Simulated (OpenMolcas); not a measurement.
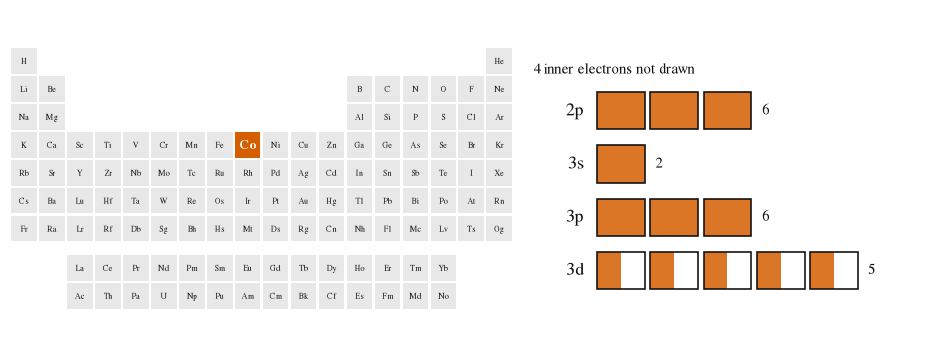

**Figure 1.** Left, the place of cobalt in the periodic table; right, the outer shells of the leading configuration of the lowest level: a box for each of the 2l + 1 orbitals, shaded by the share of the shell that is filled, with the electron count at the right.

**Co⁴⁺: multiconfigurational calculation (part 1 of 2)**

Co⁴⁺, among 6 point charges of −2 e at 1.67 Å, tetragonal octahedron (D4h), axial distortion 0.91, whose field is part of the energies. Computed at this level: state-averaged CASSCF, active space 5 electrons in the shell 3d, basis ANO-RCC-VTZP, DKH2 scalar Hamiltonian, spin-orbit coupling by RASSI with atomic mean-field integrals (OpenMolcas).

**Input**
```
&GATEWAY
Coord
1

Co 0.0 0.0 0.0
Basis=ANO-RCC-VTZP
Group=XYZ
NoMove
AngMom=0.0 0.0 0.0
AMFI
XField
3 Angstrom 0
1.670000 0.000000 0.000000 -2.000000
0.000000 1.670000 0.000000 -2.000000
0.000000 0.000000 1.519700 -2.000000
&SEWARD
&RASSCF
FileOrb=start.orb
Symmetry=1
Spin=6
nActEl=5 0 0
Inactive=3 6
Ras2=5 0
CIRoot=1 1 1
SDav=1
CIMx=300
Iter=120 100
PrWF=0.3
OrbListing=Nothing
MaxOrb=0
SupSym
1
15 4 5 6 7 8 12 13 14 15 16 17 18 19 20 21
0
>>> COPY $Project.JobIph JOB001
&RASSCF
FileOrb=start.orb
Symmetry=1
Spin=4
nActEl=5 0 0
Inactive=3 6
Ras2=5 0
CIRoot=24 24 1
SDav=24
CIMx=300
Iter=120 100
PrWF=0.3
OrbListing=Nothing
MaxOrb=0
SupSym
1
15 4 5 6 7 8 12 13 14 15 16 17 18 19 20 21
0
>>> COPY $Project.JobIph JOB002
&RASSCF
FileOrb=start.orb
Symmetry=1
Spin=2
nActEl=5 0 0
Inactive=3 6
Ras2=5 0
CIRoot=75 75 1
SDav=75
CIMx=300
Iter=120 100
PrWF=0.3
OrbListing=Nothing
MaxOrb=0
SupSym
1
15 4 5 6 7 8 12 13 14 15 16 17 18 19 20 21
0
>>> COPY $Project.JobIph JOB003
&RASSI
NrOfJobIphs=3 1 24 75
1
1 2 3 4 5 6 7 8 9 10 11 12 13 14 15 16 17 18 19 20 21 22 23 24
1 2 3 4 5 6 7 8 9 10 11 12 13 14 15 16 17 18 19 20 21 22 23 24 25 26 27
28 29 30 31 32 33 34 35 36 37 38 39 40 41 42 43 44 45 46 47 48 49 50 51
52 53 54 55 56 57 58 59 60 61 62 63 64 65 66 67 68 69 70 71 72 73 74 75
IphNames
JOB001
JOB002
JOB003
EJob
SpinOrbit
DIPRint=1.0
SOCoupling=1000.0
Subsets=2
Property=9
'ANGMOM' 1 'ANGMOM' 2 'ANGMOM' 3 'MLTPL  1' 1 'MLTPL  1' 2 'MLTPL  1' 3
'AMFI' 1 'AMFI' 2 'AMFI' 3
SOProperty=3
'ANGMOM' 1 'ANGMOM' 2 'ANGMOM' 3
```

The file start.orb holds starting orbitals from an earlier step. A driver script formed the levels outside the program, from RASSI's spin-orbit matrix and the active-space energies, averaged over the components of each term or state.

Run as:
```bash
OMP_NUM_THREADS=1 MOLCAS_MEM=1689 MOLCAS_PROJECT=a pymolcas a.inp > a.log  # once for each step of the input, in one work folder
```

**Output (extracts)**
```
--- SEWARD ---
Basis set label: CO.ANO-RCC...6S5P3D2F1G.

      Electronic valence basis set:
      ------------------
      Associated Effective Charge  27.000000 au
      Associated Actual Charge     27.000000 au
      Nuclear Model: Point charge

      Shell  nPrim  nBasis  Cartesian Spherical Contaminant
         s      21       6        X
         p      15       5        X
         d      10       3                 X
         f       6       2                 X
         g       4       1                 X
                  Relativistic Douglas-Kroll-Hess integrals:
                    - DKH order of Hamiltonian: 2
                    - DKH order of Properties : 0
                  Atomic mean-field integrals
--- RASSCF ---
Wave function specifications:
      -----------------------------

      Number of closed shell electrons          18
      Number of electrons in active shells       5
      Max number of holes in RAS1 space          0
      Max nr of electrons in RAS3 space          0
      Number of inactive orbitals                9
      Number of active orbitals                  5
      Number of secondary orbitals              45
      Spin quantum number                      2.5
      State symmetry                             1
Orbital specifications:
      -----------------------

      Symmetry species                           1   2
                                                ag  au
      Frozen orbitals                            0   0
      Inactive orbitals                          3   6
      Active orbitals                            5   0
      RAS1 orbitals                              0   0
      RAS2 orbitals                              5   0
      RAS3 orbitals                              0   0
      Secondary orbitals                        22  23
      Deleted orbitals                           0   0
      Number of basis functions                 30  29
      Number of CSFs                             1
      Number of root(s) required                 1
      Iter CI   SX   CI       RASSCF       Energy    max ROT     max BLB   max BLB  Level Ln srch  Step   QN
          iter iter root      energy       change     param      element    value   shift minimum  type update
 Nr of preliminary CI iterations:   1
      Total energies have been shifted. Add                -1000.00 au
        1   1   10    1  -403.01926421    0.00E+00  -2.29E-01*   6  12 2 -7.39E-01*  0.00   0.00    SX    NO
        2   1   13    1  -403.71838895   -6.99E-01* -3.14E-02    4  10 2  3.43E-01*  0.32   0.00    SX    NO
        3   1   13    1  -403.75456845   -3.62E-02* -2.03E-02    6  12 2 -5.61E-02*  0.18   0.00    SX    NO
        4   1   12    1  -403.75817874   -3.61E-03*  1.40E-02    4  10 2  3.82E-02*  0.24   0.00    SX    NO
        5   1   11    1  -403.75889076   -7.12E-04*  7.21E-03    6  12 2 -1.44E-02*  0.21   0.69    QN   YES
        6   1    9    1  -403.75907054   -1.80E-04* -2.17E-03    6  14 1  6.55E-04*  0.22   0.99    QN   YES
        7   1    9    1  -403.75907134   -7.94E-07*  9.10E-04    4  10 2  5.82E-04*  0.22   0.58    LS   YES
        8   1    7    1  -403.75907221   -8.67E-07* -9.78E-05    4  10 2  1.73E-04*  0.22   1.00    QN   YES
        9   1    7    1  -403.75907222   -1.26E-08* -4.59E-05    8  21 1 -2.46E-05   0.22   0.90    QN   YES
       10   1    6    1  -403.75907222   -1.33E-09   7.55E-06    4  10 2 -1.42E-05   0.22   0.78    QN   YES
      Convergence after 10 iterations
       11   1    6    1  -403.75907222   -1.40E-10   7.55E-06    5  11 2  1.91E-07   0.22   0.78    QN   YES
      Natural orbitals and occupation numbers for root  1
      sym 1:   1.000000   1.000000   1.000000   1.000000   1.000000
::    RASSCF root number  1 Total energy:  -1403.75907222
--- RASSCF ---
Wave function specifications:
      -----------------------------

      Number of closed shell electrons          18
      Number of electrons in active shells       5
      Max number of holes in RAS1 space          0
      Max nr of electrons in RAS3 space          0
      Number of inactive orbitals                9
      Number of active orbitals                  5
      Number of secondary orbitals              45
      Spin quantum number                      1.5
      State symmetry                             1
Orbital specifications:
      -----------------------

      Symmetry species                           1   2
                                                ag  au
      Frozen orbitals                            0   0
      Inactive orbitals                          3   6
      Active orbitals                            5   0
      RAS1 orbitals                              0   0
      RAS2 orbitals                              5   0
      RAS3 orbitals                              0   0
      Secondary orbitals                        22  23
      Deleted orbitals                           0   0
      Number of basis functions                 30  29
      Number of CSFs                            24
      Number of root(s) required                24
      Iter CI   SX   CI       RASSCF       Energy    max ROT     max BLB   max BLB  Level Ln srch  Step   QN
          iter iter root      energy       change     param      element    value   shift minimum  type update
 Nr of preliminary CI iterations:   1
      Total energies have been shifted. Add                -1000.00 au
        1   1    8    0  -403.51325873    0.00E+00  -1.40E-02    8  16 1 -2.61E-02*  0.21   0.00    SX    NO
        2   1   12    0  -403.51462467   -1.37E-03* -4.24E-03    5  10 2 -2.09E-02*  0.18   0.00    SX    NO
        3   1   12    0  -403.51477196   -1.47E-04*  2.81E-03    6  12 2  6.08E-03*  0.19   0.00    SX    NO
        4   1   10    0  -403.51480065   -2.87E-05* -1.47E-03    5  10 2 -3.38E-03*  0.19   0.00    SX    NO
        5   1   10    0  -403.51480699   -6.33E-06* -7.32E-04    6  12 2  1.48E-03*  0.19   0.66    QN   YES
        6   1    8    0  -403.51480926   -2.28E-06*  1.35E-04    6  12 2  5.33E-05   0.19   0.99    QN   YES
        7   1    7    0  -403.51480927   -7.80E-09   4.75E-05    4  11 2 -4.74E-05   0.19   0.64    QN   YES
      Convergence after  7 iterations
        8   1    7    0  -403.51480928   -3.81E-09   4.75E-05    4  11 2 -1.11E-06   0.19   0.64    QN   YES
      Natural orbitals and occupation numbers for root  1
      sym 1:   1.757619   1.011919   0.230817   0.908665   1.090980
      Natural orbitals and occupation numbers for root  2
      sym 1:   1.011919   1.757619   0.230817   1.090980   0.908665
      Natural orbitals and occupation numbers for root  3
      sym 1:   1.778636   1.000000   1.000000   0.221364   1.000000
::    RASSCF root number  1 Total energy:  -1403.58274554
::    RASSCF root number  2 Total energy:  -1403.58274554
::    RASSCF root number  3 Total energy:  -1403.57791890
::    RASSCF root number  4 Total energy:  -1403.57498372
::    RASSCF root number  5 Total energy:  -1403.56863834
::    RASSCF root number  6 Total energy:  -1403.56863834
::    RASSCF root number  7 Total energy:  -1403.56796491
::    RASSCF root number  8 Total energy:  -1403.56646651
::    RASSCF root number  9 Total energy:  -1403.56541238
::    RASSCF root number 10 Total energy:  -1403.53137860
::    RASSCF root number 11 Total energy:  -1403.53115671
::    RASSCF root number 12 Total energy:  -1403.53115671
::    RASSCF root number 13 Total energy:  -1403.52571210
::    RASSCF root number 14 Total energy:  -1403.52236794
::    RASSCF root number 15 Total energy:  -1403.51862686
::    RASSCF root number 16 Total energy:  -1403.51252385
::    RASSCF root number 17 Total energy:  -1403.51252385
::    RASSCF root number 18 Total energy:  -1403.43811207
::    RASSCF root number 19 Total energy:  -1403.43707066
::    RASSCF root number 20 Total energy:  -1403.43707066
::    RASSCF root number 21 Total energy:  -1403.43108353
::    RASSCF root number 22 Total energy:  -1403.43108353
::    RASSCF root number 23 Total energy:  -1403.42513939
::    RASSCF root number 24 Total energy:  -1403.41490196
--- RASSCF ---
Wave function specifications:
      -----------------------------

      Number of closed shell electrons          18
      Number of electrons in active shells       5
      Max number of holes in RAS1 space          0
      Max nr of electrons in RAS3 space          0
      Number of inactive orbitals                9
      Number of active orbitals                  5
      Number of secondary orbitals              45
      Spin quantum number                      0.5
      State symmetry                             1
Orbital specifications:
      -----------------------

      Symmetry species                           1   2
                                                ag  au
      Frozen orbitals                            0   0
      Inactive orbitals                          3   6
      Active orbitals                            5   0
      RAS1 orbitals                              0   0
      RAS2 orbitals                              5   0
      RAS3 orbitals                              0   0
      Secondary orbitals                        22  23
      Deleted orbitals                           0   0
      Number of basis functions                 30  29
      Number of CSFs                            75
      Number of root(s) required                75
      Iter CI   SX   CI       RASSCF       Energy    max ROT     max BLB   max BLB  Level Ln srch  Step   QN
          iter iter root      energy       change     param      element    value   shift minimum  type update
 Nr of preliminary CI iterations:   1
      Total energies have been shifted. Add                -1000.00 au
        1   1   10    0  -403.36918439    0.00E+00   6.48E-03    6  14 1 -1.52E-02*  0.18   0.00    SX    NO
        2   1   12    0  -403.36967425   -4.90E-04*  1.95E-03    5  10 2 -1.29E-02*  0.16   0.00    SX    NO
        3   1   12    0  -403.36973104   -5.68E-05*  1.22E-03    6  12 2  3.98E-03*  0.17   0.00    SX    NO
        4   1   10    0  -403.36974280   -1.18E-05*  6.09E-04    4  11 2 -2.22E-03*  0.17   0.00    SX    NO
        5   1   10    0  -403.36974548   -2.68E-06*  2.20E-04    5  10 2  1.00E-03*  0.17   0.67    QN   YES
        6   1    6    0  -403.36974634   -8.59E-07*  2.56E-05    5  18 1  8.95E-06   0.17   1.00    QN   YES
        7   1    5    0  -403.36974634   -6.31E-10   8.50E-06    4  11 2 -8.55E-06   0.17   0.67    QN   YES
      Convergence after  7 iterations
        8   1    5    0  -403.36974634   -2.14E-10   8.50E-06    5  10 2 -4.86E-07   0.17   0.67    QN   YES
      Natural orbitals and occupation numbers for root  1
      sym 1:   1.677089   1.116427   1.637512   0.368318   0.200654
      Natural orbitals and occupation numbers for root  2
      sym 1:   1.116427   1.677089   1.637512   0.200654   0.368318
      Natural orbitals and occupation numbers for root  3
      sym 1:   1.575881   1.575881   1.130644   0.474553   0.243041
::    RASSCF root number  1 Total energy:  -1403.50688141
::    RASSCF root number  2 Total energy:  -1403.50688141
::    RASSCF root number  3 Total energy:  -1403.50221282
::    RASSCF root number  4 Total energy:  -1403.49671414
::    RASSCF root number  5 Total energy:  -1403.49510506
::    RASSCF root number  6 Total energy:  -1403.49510506
::    RASSCF root number  7 Total energy:  -1403.49305274
::    RASSCF root number  8 Total energy:  -1403.49253804
::    RASSCF root number  9 Total energy:  -1403.49253803
::    RASSCF root number 10 Total energy:  -1403.49007217
::    RASSCF root number 11 Total energy:  -1403.48979281
::    RASSCF root number 12 Total energy:  -1403.48770914
::    RASSCF root number 13 Total energy:  -1403.48452276
::    RASSCF root number 14 Total energy:  -1403.46773301
::    RASSCF root number 15 Total energy:  -1403.46773301
::    RASSCF root number 16 Total energy:  -1403.46073345
::    RASSCF root number 17 Total energy:  -1403.45772489
::    RASSCF root number 18 Total energy:  -1403.45678137
::    RASSCF root number 19 Total energy:  -1403.45355250
::    RASSCF root number 20 Total energy:  -1403.44461896
::    RASSCF root number 21 Total energy:  -1403.44451694
::    RASSCF root number 22 Total energy:  -1403.44451694
::    RASSCF root number 23 Total energy:  -1403.43636465
::    RASSCF root number 24 Total energy:  -1403.43636465
::    RASSCF root number 25 Total energy:  -1403.43388538
::    RASSCF root number 26 Total energy:  -1403.43380313
::    RASSCF root number 27 Total energy:  -1403.43177598
::    RASSCF root number 28 Total energy:  -1403.42301362
::    RASSCF root number 29 Total energy:  -1403.42301362
::    RASSCF root number 30 Total energy:  -1403.41993953
```

(Continued in part 2.) Outcome of the run: converged.

Run time: the OpenMolcas run behind this took 29 s on one thread of Arm Neoverse V1. The host was shared with other jobs.
